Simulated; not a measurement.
# B2NH5: single points with varied inputs

How do the results and run time of B2NH5 respond when the settings are drawn wide?

Method: the settings change from run to run; program: unnamed code, Gaussian basis.

**1. The molecule**

The structure was relaxed beforehand with PBE0-D4 in a triple-zeta def2 set.

SMILES `BBN`, 8 atoms, charge 0, spin multiplicity 1.

Atoms are counted from 1 here; the program's logs count them from 0.

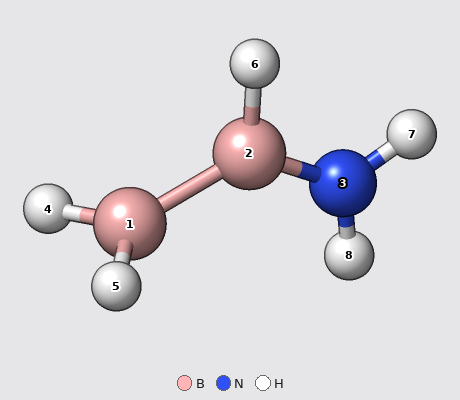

The structure; boron pink, nitrogen blue, hydrogen white; atoms are numbered from 1 in the order of the file.

**2. wB97X-V/6-31++G****

Options: the search for lower states set to light.

in.yaml

```yaml
crystal:
  periodic: [false, false, false]
  atoms:
    - {symbol: B, position_ang: [-0.976598, 0.621552, -0.787242]}
    - {symbol: B, position_ang: [0.368185, 0.270682, 0.127282]}
    - {symbol: N, position_ang: [0.742642, -0.937158, 0.706065]}
    - {symbol: H, position_ang: [-0.968130, 0.562038, -1.986741]}
    - {symbol: H, position_ang: [-1.985868, 1.054416, -0.301026]}
    - {symbol: H, position_ang: [1.118642, 1.203067, 0.308266]}
    - {symbol: H, position_ang: [1.584201, -1.045497, 1.245921]}
    - {symbol: H, position_ang: [0.209127, -1.786200, 0.631775]}
basis:
  gaussian: {orbitals: "6-31++G**"}
hamiltonian: {xc: {name: wB97X-V}}
scf: {lower_state_search: light}
```

On the command line:

```
> dft run in.yaml --threads 2 --pin off --events-out ev --progress --plain --max-ram 4352MiB
```

Log:

```text
Functional definition: wB97X-V
  name "wB97X-V"
  cite "Mardirossian & Head-Gordon, Phys. Chem. Chem. Phys. 16, 9904 (2014) doi:10.1039/C3CP54374A"
  cite "Becke, J. Chem. Phys. 107, 8554 (1997) doi:10.1063/1.475007"
  cite "Vydrov & Van Voorhis, J. Chem. Phys. 133, 244103 (2010) doi:10.1063/1.3521275"
  parameter omega = 0.3/bohr
  parameter cx = 0.167
  parameter cx1 = 0.603
  parameter cx2 = 1.194
  parameter css0 = 0.556
  parameter css1 = -0.257
  parameter cos0 = 1.219
  parameter cos1 = -1.850
  parameter b = 6.0
  parameter c = 0.01
  exchange = spin_sum(e_x_unif_sr(omega)*poly(b97_u_x, 1 - cx, cx1, cx2)) + cx*exact_x_sr(omega) + exact_x_lr(omega)
  correlation = spin_sum(e_c_pw_same_spin*poly(b97_u_same, css0, css1))
      + integral(e_c_pw_opposite_spin*poly(b97_u_opposite, cos0, cos1)) + vv10(b, c)
864 factors; their error is unknown
232 factors; integrals over basis functions are off by at most 2.0e-5 eV
mean field evaluation 1: about -2919.1966 eV, gradient 4.5e1 eV
mean field evaluation 2: about -2920.2331 eV, gradient 4.0e1 eV
mean field evaluation 4: about -2923.4026 eV, gradient 9.8e-1 eV
mean field evaluation 8: about -2923.3642 eV, gradient 2.7e-1 eV
mean field evaluation 16: about -2923.3643 eV, gradient 4.1e-5 eV
mean field -2923.36430045 eV, -107.4316565141 hartree, gradient 4.1e-5 eV, S^2 0.000000; 0 other end points of the search recorded, 0 dependent functions left out
reference -2923.36429620 eV, -107.4316563577 hartree; 11, 11 occupied and 76, 76 virtual orbitals, 864 factors
Total energy: -2923.36429620 eV, -107.4316563577 hartree
```

It took 3.9 s on 2 threads of Arm Neoverse V1, shared host.

**3. CAM-B3LYP/STO-3G**

This run has finite nuclei, D4 dispersion.

in.yaml, as its differences from that of step 2:

```diff
@@ -12,4 +12,4 @@
 basis:
-  gaussian: {orbitals: "6-31++G**"}
-hamiltonian: {xc: {name: wB97X-V}}
-scf: {lower_state_search: light}
+  gaussian: {orbitals: STO-3G, nuclear_model: gaussian}
+hamiltonian: {xc: {name: CAM-B3LYP}, dispersion: d4}
+output: {forces: true}
```

The command is unchanged.

Log (excerpt; [...] marks lines left out):

```text
Functional definition: CAM-B3LYP
  name "CAM-B3LYP"
  cite "Yanai, Tew & Handy, Chem. Phys. Lett. 393, 51 (2004) doi:10.1016/j.cplett.2004.06.011"
  cite "Iikura, Tsuneda, Yanai & Hirao, J. Chem. Phys. 115, 3540 (2001) doi:10.1063/1.1383587"
  cite "Becke, Phys. Rev. A 38, 3098 (1988) doi:10.1103/PhysRevA.38.3098"
  cite "Lee, Yang & Parr, Phys. Rev. B 37, 785 (1988) doi:10.1103/PhysRevB.37.785"
  cite "Vosko, Wilk & Nusair, Can. J. Phys. 58, 1200 (1980) doi:10.1139/p80-159"
[...]
  # Exact exchange under (alpha + beta erf(omega r))/r, Becke's under what is left of 1/r.
[...]
267 factors; integrals over basis functions are off by at most 7.8e-5 eV
129 factors; integrals over basis functions are off by at most 3.2e-6 eV
[...]
mean field -2885.03539056 eV, -106.0230950558 hartree, gradient 5.1e-5 eV, S^2 0.000000; 0 other end points of the search recorded, 0 dependent functions left out
[...]
reference -2885.03547325 eV, -106.0230980947 hartree; 11, 11 occupied and 9, 9 virtual orbitals, 267 factors
Total energy: -2885.11006928 eV, -106.0258394482 hartree
Atom 0 at    -0.976598     0.621552    -0.787242 Å, force    -0.380227     0.139636    -0.270198 eV/Å
Atom 1 at     0.368185     0.270682     0.127282 Å, force     0.491495     0.612862     0.117743 eV/Å
Atom 2 at     0.742642    -0.937158     0.706065 Å, force    -0.748208     2.090253    -1.062116 eV/Å
Atom 3 at    -0.968130     0.562038    -1.986741 Å, force     0.005794     0.003234     0.816237 eV/Å
Atom 4 at    -1.985868     1.054416    -0.301026 Å, force     0.683226    -0.324613    -0.306327 eV/Å
Atom 5 at     1.118642     1.203067     0.308266 Å, force    -0.588372    -0.798659    -0.122199 eV/Å
Atom 6 at     1.584201    -1.045497     1.245921 Å, force     1.374402    -0.258626     0.905534 eV/Å
Atom 7 at     0.209127    -1.786200     0.631775 Å, force    -0.838110    -1.464087    -0.078673 eV/Å
Dipole moment:     0.144670    -0.382100     0.198929 e Å
```

Wall time 0.55 s (2 threads of Arm Neoverse V1, shared host).

Largest force 2.461 eV/Å, dipole 2.18 D.

**4. B3LYP/ANO-RCC-VTZP**

Options: a grid of angular degree 23, D3(BJ) with three-body dispersion.

in.yaml, as its differences from that of step 3:

```diff
@@ -12,4 +12,4 @@
 basis:
-  gaussian: {orbitals: STO-3G, nuclear_model: gaussian}
-hamiltonian: {xc: {name: CAM-B3LYP}, dispersion: d4}
+  gaussian: {orbitals: ANO-RCC-VTZP, final_grid: {core_spheres: 8, valence_spheres: 7, degree: 23}}
+hamiltonian: {xc: {name: B3LYP}, dispersion: d3bjatm}
 output: {forces: true}
```

Same command.

Log (excerpt; [...] marks lines left out):

```text
Functional definition: B3LYP
  name "B3LYP"
  cite "Stephens, Devlin, Chabalowski & Frisch, J. Phys. Chem. 98, 11623 (1994) doi:10.1021/j100096a001"
  cite "Becke, Phys. Rev. A 38, 3098 (1988) doi:10.1103/PhysRevA.38.3098"
  cite "Lee, Yang & Parr, Phys. Rev. B 37, 785 (1988) doi:10.1103/PhysRevB.37.785"
  cite "Vosko, Wilk & Nusair, Can. J. Phys. 58, 1200 (1980) doi:10.1139/p80-159"
[...]
1072 factors; their error is unknown
[...]
mean field -2926.86842389 eV, -107.5604306755 hartree, gradient 3.0e-5 eV, S^2 0.000000; 0 other end points of the search recorded, 0 dependent functions left out
[...]
reference -2926.86870632 eV, -107.5604410543 hartree; 11, 11 occupied and 149, 149 virtual orbitals, 1072 factors
Total energy: -2927.04349742 eV, -107.5668645090 hartree
Relativity: scalar
Atom 0 at    -0.976598     0.621552    -0.787242 Å, force    -0.080003     0.036728    -0.058985 eV/Å
Atom 1 at     0.368185     0.270682     0.127282 Å, force     0.022285     0.189473    -0.041965 eV/Å
Atom 2 at     0.742642    -0.937158     0.706065 Å, force     0.024080    -0.062601     0.032846 eV/Å
Atom 3 at    -0.968130     0.562038    -1.986741 Å, force    -0.005208     0.004267     0.127629 eV/Å
Atom 4 at    -1.985868     1.054416    -0.301026 Å, force     0.104537    -0.048919    -0.054536 eV/Å
Atom 5 at     1.118642     1.203067     0.308266 Å, force    -0.069875    -0.092742    -0.015170 eV/Å
Atom 6 at     1.584201    -1.045497     1.245921 Å, force    -0.008331    -0.020263     0.000903 eV/Å
Atom 7 at     0.209127    -1.786200     0.631775 Å, force     0.012515    -0.005944     0.009277 eV/Å
Dipole moment:     0.130116    -0.349720     0.180683 e Å
```

It took 4.8 s on 2 threads of Arm Neoverse V1, shared host; peak memory 0.36 GiB.

Largest force 0.195 eV/Å, dipole 1.99 D.

**5. BLYP/def2-mTZVPP**

Set apart from the defaults: atoms shaken by 0.15 Å, high accuracy.

in.yaml

```yaml
crystal:
  periodic: [false, false, false]
  atoms:
    - {symbol: B, position_ang: [-1.053228, 0.378199, -0.839066]}
    - {symbol: B, position_ang: [0.509468, 0.330781, 0.030619]}
    - {symbol: N, position_ang: [0.868441, -1.106671, 0.799588]}
    - {symbol: H, position_ang: [-0.868955, 0.692594, -2.156236]}
    - {symbol: H, position_ang: [-2.116715, 1.053206, -0.417532]}
    - {symbol: H, position_ang: [1.313314, 1.244104, 0.283072]}
    - {symbol: H, position_ang: [1.481829, -1.032768, 1.460441]}
    - {symbol: H, position_ang: [0.158116, -1.756474, 0.561190]}
basis:
  gaussian: {orbitals: def2-mTZVPP}
hamiltonian: {xc: {name: BLYP}}
accuracy: high
```

The command is unchanged.

Log:

```text
Functional definition: BLYP
  name "BLYP"
  cite "Becke, Phys. Rev. A 38, 3098 (1988) doi:10.1103/PhysRevA.38.3098"
  cite "Lee, Yang & Parr, Phys. Rev. B 37, 785 (1988) doi:10.1103/PhysRevB.37.785"
  parameter beta = 0.0042
  parameter a = 0.04918
  parameter b = 0.132
  parameter c = 0.2533
  parameter d = 0.349
  exchange = b88_x(beta = beta)
  correlation = lyp_c(a = a, b = b, c = c, d = d)
1895 factors; integrals over basis functions are off by at most 3.3e-9 eV
mean field evaluation 1: about -2911.5442 eV, gradient 6.9e1 eV
mean field evaluation 2: about -2854.1051 eV, gradient 1.3e2 eV
mean field evaluation 4: about -2920.5801 eV, gradient 1.3e1 eV
mean field evaluation 8: about -2921.0422 eV, gradient 4.1e-1 eV
mean field evaluation 16: about -2921.0361 eV, gradient 3.0e-5 eV
mean field -2921.03606012 eV, -107.3460952601 hartree, gradient 7.0e-8 eV, S^2 0.000000; 0 other end points of the search recorded, 0 dependent functions left out
reference -2921.03611609 eV, -107.3460973169 hartree; 11, 11 occupied and 76, 76 virtual orbitals, 1895 factors
Total energy: -2921.03611609 eV, -107.3460973169 hartree
```

Run time: 2.9 s. Hardware: 2 threads of Arm Neoverse V1, shared host.

**6. wB97X/def2-mTZVP**

Set apart from the defaults: coordinates scaled by 0.96, a grid of angular degree 23.

in.yaml

```yaml
crystal:
  periodic: [false, false, false]
  atoms:
    - {symbol: B, position_ang: [-0.937534, 0.596690, -0.755753]}
    - {symbol: B, position_ang: [0.353457, 0.259854, 0.122191]}
    - {symbol: N, position_ang: [0.712936, -0.899672, 0.677822]}
    - {symbol: H, position_ang: [-0.929405, 0.539557, -1.907271]}
    - {symbol: H, position_ang: [-1.906434, 1.012239, -0.288985]}
    - {symbol: H, position_ang: [1.073896, 1.154944, 0.295935]}
    - {symbol: H, position_ang: [1.520833, -1.003678, 1.196084]}
    - {symbol: H, position_ang: [0.200762, -1.714752, 0.606504]}
basis:
  gaussian: {orbitals: def2-mTZVP, final_grid: {core_spheres: 8, valence_spheres: 7, degree: 23}}
hamiltonian: {xc: {name: wB97X}}
```

The command is unchanged.

Log (excerpt; [...] marks lines left out):

```text
Functional definition: wB97X
  name "wB97X"
  cite "Chai & Head-Gordon, J. Chem. Phys. 128, 084106 (2008) doi:10.1063/1.2834918"
  cite "Becke, J. Chem. Phys. 107, 8554 (1997) doi:10.1063/1.475007"
[...]
  # The coefficients of nought are those of the uniform gas.
[...]
      + exact_x_lr(omega)
[...]
      + integral(e_c_pw_opposite_spin*poly(b97_u_opposite, 1, cos1, cos2, cos3, cos4))
706 factors; their error is unknown
199 factors; integrals over basis functions are off by at most 9.1e-6 eV
[...]
mean field -2923.64707717 eV, -107.4420483668 hartree, gradient 9.3e-6 eV, S^2 0.000000; 0 other end points of the search recorded, 0 dependent functions left out
reference -2923.64704301 eV, -107.4420471115 hartree; 11, 11 occupied and 61, 61 virtual orbitals, 706 factors
Total energy: -2923.64704301 eV, -107.4420471115 hartree
```

Wall time 0.91 s (2 threads of Arm Neoverse V1, shared host).

**7. wB97X/x2c-TZVPPall**

in.yaml

```yaml
crystal:
  periodic: [false, false, false]
  atoms:
    - {symbol: B, position_ang: [-0.976598, 0.621552, -0.787242]}
    - {symbol: B, position_ang: [0.368185, 0.270682, 0.127282]}
    - {symbol: N, position_ang: [0.742642, -0.937158, 0.706065]}
    - {symbol: H, position_ang: [-0.968130, 0.562038, -1.986741]}
    - {symbol: H, position_ang: [-1.985868, 1.054416, -0.301026]}
    - {symbol: H, position_ang: [1.118642, 1.203067, 0.308266]}
    - {symbol: H, position_ang: [1.584201, -1.045497, 1.245921]}
    - {symbol: H, position_ang: [0.209127, -1.786200, 0.631775]}
basis:
  gaussian: {orbitals: x2c-TZVPPall}
hamiltonian: {xc: {name: wB97X}}
output: {forces: true}
```

The command is unchanged.

Log (excerpt; [...] marks lines left out):

```text
Functional definition: wB97X
  name "wB97X"
  cite "Chai & Head-Gordon, J. Chem. Phys. 128, 084106 (2008) doi:10.1063/1.2834918"
  cite "Becke, J. Chem. Phys. 107, 8554 (1997) doi:10.1063/1.475007"
[...]
  # The coefficients of nought are those of the uniform gas.
[...]
      + exact_x_lr(omega)
[...]
      + integral(e_c_pw_opposite_spin*poly(b97_u_opposite, 1, cos1, cos2, cos3, cos4))
790 factors; their error is unknown
227 factors; integrals over basis functions are off by at most 1.2e-5 eV
[...]
mean field -2925.52911210 eV, -107.5112118748 hartree, gradient 3.5e-5 eV, S^2 0.000000; 0 other end points of the search recorded, 0 dependent functions left out
[...]
reference -2925.52907655 eV, -107.5112105685 hartree; 11, 11 occupied and 152, 152 virtual orbitals, 790 factors
Total energy: -2925.52907655 eV, -107.5112105685 hartree
Relativity: scalar
Atom 0 at    -0.976598     0.621552    -0.787242 Å, force    -0.178159     0.042169    -0.119850 eV/Å
Atom 1 at     0.368185     0.270682     0.127282 Å, force     0.141386     0.169737     0.035719 eV/Å
Atom 2 at     0.742642    -0.937158     0.706065 Å, force     0.049350    -0.226800     0.096055 eV/Å
Atom 3 at    -0.968130     0.562038    -1.986741 Å, force     0.004607    -0.006834     0.042604 eV/Å
Atom 4 at    -1.985868     1.054416    -0.301026 Å, force     0.035903    -0.022068    -0.009625 eV/Å
Atom 5 at     1.118642     1.203067     0.308266 Å, force    -0.021707    -0.045745     0.000195 eV/Å
Atom 6 at     1.584201    -1.045497     1.245921 Å, force    -0.077796     0.016846    -0.051885 eV/Å
Atom 7 at     0.209127    -1.786200     0.631775 Å, force     0.046417     0.072695     0.006788 eV/Å
Dipole moment:     0.123092    -0.350304     0.176612 e Å
```

Wall time 6 s (2 threads of Arm Neoverse V1, shared host).

Largest force 0.251 eV/Å, dipole 1.97 D.

**8. LC-wPBE/def2-mTZVP**

This run has charge -1, multiplicity 2, restricted open-shell orbitals.

in.yaml, as its differences from that of step 7:

```diff
@@ -12,4 +12,5 @@
 basis:
-  gaussian: {orbitals: x2c-TZVPPall}
-hamiltonian: {xc: {name: wB97X}}
-output: {forces: true}
+  gaussian: {orbitals: def2-mTZVP}
+total_charge: -1
+magnetization: {spin_polarized: false, initial_magnetization: 1}
+hamiltonian: {xc: {name: LC-wPBE}}
```

The command is unchanged.

Log (excerpt; [...] marks lines left out):

```text
Functional definition: LC-wPBE
  name "LC-wPBE"
  cite "Vydrov & Scuseria, J. Chem. Phys. 125, 234109 (2006) doi:10.1063/1.2409292"
  cite "Heyd & Scuseria, J. Chem. Phys. 120, 7274 (2004) doi:10.1063/1.1668634"
  cite "Ernzerhof & Perdew, J. Chem. Phys. 109, 3313 (1998) doi:10.1063/1.476928"
  cite "Perdew, Burke & Ernzerhof, Phys. Rev. Lett. 77, 3865 (1996) doi:10.1103/PhysRevLett.77.3865"
  parent pbe
[...]
706 factors; their error is unknown
265 factors; integrals over basis functions are off by at most 1.8e-5 eV
[...]
mean field -2922.22214148 eV, -107.3896829462 hartree, gradient 5.4e-5 eV, S^2 0.750000; 0 other end points of the search recorded, 0 dependent functions left out
reference -2922.22214149 eV, -107.3896829465 hartree; 12, 11 occupied and 60, 61 virtual orbitals, 706 factors
Total energy: -2922.22214149 eV, -107.3896829465 hartree
```

It took 1.7 s on 2 threads of Arm Neoverse V1, shared host.

**9. r2SCAN/STO-3G**

Set apart from the defaults: a grid of angular degree 47, relativity set to none.

in.yaml, as its differences from that of step 8:

```diff
@@ -12,5 +12,3 @@
 basis:
-  gaussian: {orbitals: def2-mTZVP}
-total_charge: -1
-magnetization: {spin_polarized: false, initial_magnetization: 1}
-hamiltonian: {xc: {name: LC-wPBE}}
+  gaussian: {orbitals: STO-3G, final_grid: {core_spheres: 20, valence_spheres: 16, degree: 47}}
+hamiltonian: {xc: {name: r2SCAN}, pseudopotentials: {relativity: none}}
```

The command is unchanged.

Log:

```text
Functional definition: r2SCAN
  name "r2SCAN"
  cite "Furness, Kaplan, Ning, Perdew & Sun, J. Phys. Chem. Lett. 11, 8208 (2020) doi:10.1021/acs.jpclett.0c02405"
  cite "Furness, Kaplan, Ning, Perdew & Sun, J. Phys. Chem. Lett. 11, 9248 (2020) doi:10.1021/acs.jpclett.0c03077"
  parent r2scan
  parameter k0 = 0.174
  parameter k1 = 0.065
  parameter a1 = 4.9479
  exchange = r2scan_x(k0 = k0, k1 = k1, a1 = a1)
  correlation = r2scan_c
267 factors; integrals over basis functions are off by at most 7.8e-5 eV
mean field evaluation 1: about -2885.0657 eV, gradient 9.4e0 eV
mean field evaluation 2: about -2885.0889 eV, gradient 9.4e0 eV
mean field evaluation 4: about -2885.3372 eV, gradient 3.3e-1 eV
mean field evaluation 8: about -2885.2419 eV, gradient 1.7e-2 eV
mean field -2885.24192179 eV, -106.0306849384 hartree, gradient 2.0e-5 eV, S^2 0.000000; 0 other end points of the search recorded, 0 dependent functions left out
reference -2885.24192765 eV, -106.0306851539 hartree; 11, 11 occupied and 9, 9 virtual orbitals, 267 factors
Total energy: -2885.24192765 eV, -106.0306851539 hartree
```

Wall time 0.95 s (2 threads of Arm Neoverse V1, shared host).

**10. wPBEh/6-31G***

Set apart from the defaults: a grid of angular degree 23.

in.yaml, as its differences from that of step 9:

```diff
@@ -12,3 +12,4 @@
 basis:
-  gaussian: {orbitals: STO-3G, final_grid: {core_spheres: 20, valence_spheres: 16, degree: 47}}
-hamiltonian: {xc: {name: r2SCAN}, pseudopotentials: {relativity: none}}
+  gaussian: {orbitals: "6-31G*", final_grid: {core_spheres: 8, valence_spheres: 7, degree: 23}}
+hamiltonian: {xc: {name: wPBEh}}
+output: {forces: true}
```

The command is unchanged.

Log (excerpt; [...] marks lines left out):

```text
Functional definition: wPBEh
  name "wPBEh"
  cite "Heyd, Scuseria & Ernzerhof, J. Chem. Phys. 118, 8207 (2003) doi:10.1063/1.1564060"
  cite "Krukau, Vydrov, Izmaylov & Scuseria, J. Chem. Phys. 125, 224106 (2006) doi:10.1063/1.2404663"
  cite "Heyd & Scuseria, J. Chem. Phys. 120, 7274 (2004) doi:10.1063/1.1668634"
  cite "Ernzerhof & Perdew, J. Chem. Phys. 109, 3313 (1998) doi:10.1063/1.476928"
  cite "Perdew, Burke & Ernzerhof, Phys. Rev. Lett. 77, 3865 (1996) doi:10.1103/PhysRevLett.77.3865"
  parent pbe
[...]
578 factors; integrals over basis functions are off by at most 6.5e-4 eV
84 factors; integrals over basis functions are off by at most 3.6e-7 eV
[...]
mean field -2920.12939449 eV, -107.3127759128 hartree, gradient 4.5e-5 eV, S^2 0.000000; 0 other end points of the search recorded, 0 dependent functions left out
[...]
reference -2920.12941993 eV, -107.3127768476 hartree; 11, 11 occupied and 44, 44 virtual orbitals, 578 factors
Total energy: -2920.12941993 eV, -107.3127768476 hartree
Atom 0 at    -0.976598     0.621552    -0.787242 Å, force    -0.065052    -0.009939    -0.036344 eV/Å
Atom 1 at     0.368185     0.270682     0.127282 Å, force     0.039863     0.116912    -0.010174 eV/Å
Atom 2 at     0.742642    -0.937158     0.706065 Å, force     0.012105     0.005498     0.005728 eV/Å
Atom 3 at    -0.968130     0.562038    -1.986741 Å, force    -0.021396     0.007916    -0.069071 eV/Å
Atom 4 at    -1.985868     1.054416    -0.301026 Å, force    -0.066448     0.029622     0.005155 eV/Å
Atom 5 at     1.118642     1.203067     0.308266 Å, force     0.047712     0.023465     0.021915 eV/Å
Atom 6 at     1.584201    -1.045497     1.245921 Å, force     0.127548    -0.033865     0.086935 eV/Å
Atom 7 at     0.209127    -1.786200     0.631775 Å, force    -0.074332    -0.139608    -0.004143 eV/Å
Dipole moment:     0.147932    -0.383621     0.201343 e Å
```

It took 0.71 s on 2 threads of Arm Neoverse V1, shared host.

Largest force 0.158 eV/Å, dipole 2.20 D.

**11. The runs in one table**

```tsv
level	charge	multiplicity	geometry	functions	energy (eV)	time
wB97X-V/6-31++G**	0	1	relaxed	87	-2923.364	3.9 s
CAM-B3LYP/STO-3G	0	1	relaxed	20	-2885.110	0.55 s
B3LYP/ANO-RCC-VTZP	0	1	relaxed	160	-2927.043	4.8 s
BLYP/def2-mTZVPP	0	1	shaken	87	-2921.036	2.9 s
wB97X/def2-mTZVP	0	1	scaled	72	-2923.647	0.91 s
wB97X/x2c-TZVPPall	0	1	relaxed	163	-2925.529	6 s
LC-wPBE/def2-mTZVP	-1	2	relaxed	72	-2922.222	1.7 s
r2SCAN/STO-3G	0	1	relaxed	20	-2885.242	0.95 s
wPBEh/6-31G*	0	1	relaxed	55	-2920.129	0.71 s
```

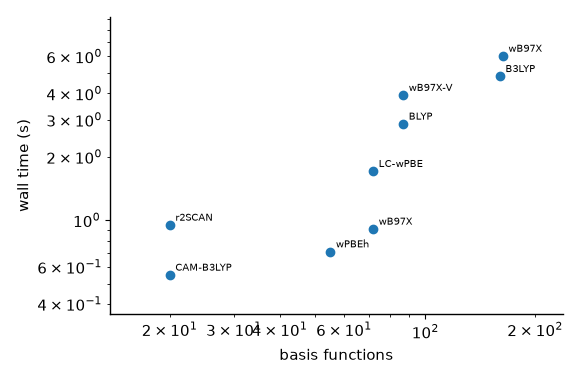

Wall time against the number of basis functions (shared host).

**12. Summary of results**

| quantity | value |
| --- | --- |
| runs | 9 |
| quickest | CAM-B3LYP/STO-3G, 0.55 s |
| slowest | wB97X/x2c-TZVPPall, 6 s |
| spread of total energies, same state and geometry | 41.9 eV |
| dipole, same state and geometry | 1.97 to 2.20 D |

What this shows: Run time spans a factor of 11, from CAM-B3LYP/STO-3G to wB97X/x2c-TZVPPall. The jobs differ in tasks and options as well as level. The totals spread over 42 eV; they can't be compared across methods or bases. At the PBE0-D4/def2-TZVP geometry and in the same state, runs without warnings or point charges leave forces up to 2.46 eV/Å (CAM-B3LYP/STO-3G). At that geometry and state the dipole changes by 11 % between the lowest and highest value.
